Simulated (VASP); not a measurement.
# BAs (F-43m): a series in uniaxial stress along [111], part 2 of 2

Strain engineering needs slopes: what does uniaxial stress along [111] do to the lattice and the band edges of BAs?

VASP 6.6.1, plane waves and PAW; the level of theory is named at each step.

So far: Starting point; Relax the crystal, LDA; Strain across the axis, LDA; Band edges, HSE06.

### Step 5. The whole series

Hybrid runs start from orbitals of a short LDA run, not shown.

Runs beyond LDA use the data sets made with LDA; this shifts their levels slightly, and their total energies have another zero.

The other members went through these steps as far as the tables show, with the same cutoff and, step by step, the same mesh; 42 runs are not shown. The session took 4.4 core hours (wall time by ranks) on a shared machine.

```
strain along the axis (%)  strain across the axis (%)  stress along the axis, tension positive (GPa)  energy above the unstrained row (meV/atom)  gap on the mesh, LDA (eV)
                   -2.000                       0.242                                         -7.155                                       5.940                      0.974
                   -1.500                       0.178                                         -5.318                                       3.326                      1.020
                   -1.000                       0.117                                         -3.518                                       1.478                      1.063
                   -0.500                       0.058                                         -1.742                                       0.374                      1.100
                        0                       0.000                                         -0.001                                       0.000                      1.136
                    0.500                      -0.055                                          1.697                                       0.345                      1.122
                    1.000                      -0.106                                          3.373                                       1.386                      1.109
                    1.500                      -0.157                                          5.002                                       3.109                      1.094
                    2.000                      -0.205                                          6.593                                       5.498                      1.079
```

Slopes at zero strain, from cubics through all rows: strain ratio -0.112, stress over strain 344 GPa.

Band edges at HSE06, counted from the valence-band top at Γ, with one row partly withheld:

```
strain along the axis (%)  gap (eV)  conduction band at Γ (eV)  Δ or X valley along z (eV)  Δ or X valley along x (eV)  L valley along [111] (eV)  L valley along [-111] (eV)  second valence level below the top (eV)  third valence level below the top (eV)
                   -2.000     1.665                      3.925                       1.659                       1.659                      3.337                       3.769                                    0.208                                   0.208
                   -1.500     1.718                      3.985                       1.709                       1.709                          ?                       3.755                                    0.154                                   0.154
                   -1.000     1.764                      4.045                       1.757                       1.757                      3.527                       3.741                                    0.100                                   0.100
                   -0.500     1.804                      4.103                       1.798                       1.798                      3.617                       3.724                                    0.049                                   0.049
                        0     1.842                      4.161                       1.836                       1.836                      3.706                       3.706                                    0.000                                   0.000
                    0.500     1.828                      4.076                       1.823                       1.823                      3.744                       3.637                                    0.000                                   0.050
                    1.000     1.814                      3.984                       1.808                       1.808                      3.782                       3.570                                    0.000                                   0.094
                    1.500     1.799                      3.886                       1.792                       1.792                      3.820                       3.502                                    0.000                                   0.139
                    2.000     1.782                      3.785                       1.774                       1.774                      3.856                       3.434                                    0.000                                   0.181
```

### Step 6. A fit to the known rows

The quantity to fit is the splitting of the L valleys ([111] less [-111]) at HSE06: -0.432, -0.215, -0.107, 0.000, 0.107, 0.212, 0.318, 0.422 eV in the rows shown.

Fitting a parabola to the 8 known rows (d: strain along the axis less the strain across it, in %) gives E = − 2.21e-4 d² + 0.1921 d + 9.68e-5 in eV; the residuals are 1.3e-4 eV r.m.s.

At d = -1.678 this predicts -0.3229 eV.

### Step 7. Prediction against calculation

The calculation gives -0.3230 eV, so the prediction is 0.0001 eV too high.

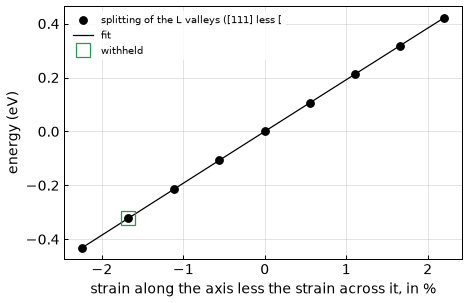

The rows, the fit and the withheld row.

The splitting is Ξu times 8/9 of d, with d as a fraction, so the linear term gives Ξu = 21.6 eV.

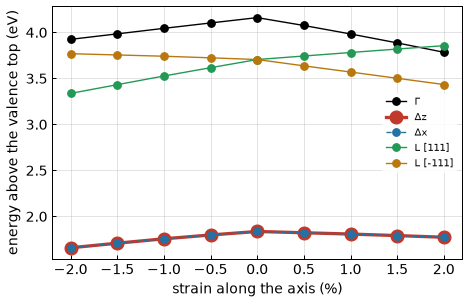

Conduction valleys at HSE06.

### Step 8. Outcome

* Poisson ratio: 0.112
* Young's modulus along the axis: 344 GPa
* gap of the unstrained cell, HSE06: 1.84 eV
* shear deformation potential Ξu of the L valleys: 21.6 eV
* error of the predicted row: 0.1 meV

In words: As a check, the curvature of the energy gives 344 GPa for the same modulus (energy per volume = E/2 × strain²), 0 % from the slope of the stress. At HSE06 the lowest conduction valley is Δ or X throughout, and the gap runs between 1.66 and 1.84 eV. Hole masses are left out throughout, since the top bands are degenerate or cross in many series; of conduction masses, those of the Γ, L and (for Si and Ge under (001) strain) Δ valleys are kept where they change by under an eighth between rows. A measured gap of unstrained BAs is 4.12 eV (arxiv:1911.04914, direct gap from square of absorption coefficient, average of two samples, 300 K); the static gaps here belong to the lattice relaxed at LDA. HSE06 ran on a coarser mesh than the semilocal levels. Spin-orbit coupling is left out at HSE06, so the valence splittings there lack it. Δ or X levels are the lowest on their line, refined by a parabola unless they lie at X; the gap is read from all points sampled and can differ from the lowest valley by some meV, or by tens of meV where strain moves the valence top off Γ. Temperature, zero-point motion and excitons are left out.

Wall times in the study that this comes from, which may hold more runs than are used here (VASP, BAs, 2 atoms, cutoff 480 eV), on shared hosts:

| run | level | k-mesh | hardware | runs | wall time |
| --- | --- | --- | --- | --- | --- |
| cell relaxation | LDA | 11×11×11 | 16 MPI ranks of AMD EPYC 7R43 (Zen 3) | 2 | 4.4 to 8.4 s each |
| relaxation of atoms | LDA | 11×11×11 | 4 MPI ranks of AMD EPYC 7R43 (Zen 3) | 25 | 7.6 to 28 s each |
| SCF | LDA | 6×6×6 | 4 MPI ranks of AMD EPYC 7R43 (Zen 3) | 8 | 3.2 to 4.8 s each |
| SCF and bands | HSE06 | 6×6×6 | 4 MPI ranks of AMD EPYC 7R43 (Zen 3) | 9 | 4.6 to 7.7 min each |

[Lines on the potential files, build, host, timing and source positions are cut from VASP's logs without a mark.]

[Logs are printed without paths, hosts, clocks, repeated set-up lines and the standing remarks that a program may print on its own settings, such as how far it seeks lower states.]

[Hosts, paths, dates, database ids (printed as entryN), source tags and the programs' standing remarks are cut or masked in the printed files.]

[In band tables of VASP the shares of atoms and orbitals are scaled to a sum of 1 inside the atoms' spheres.]
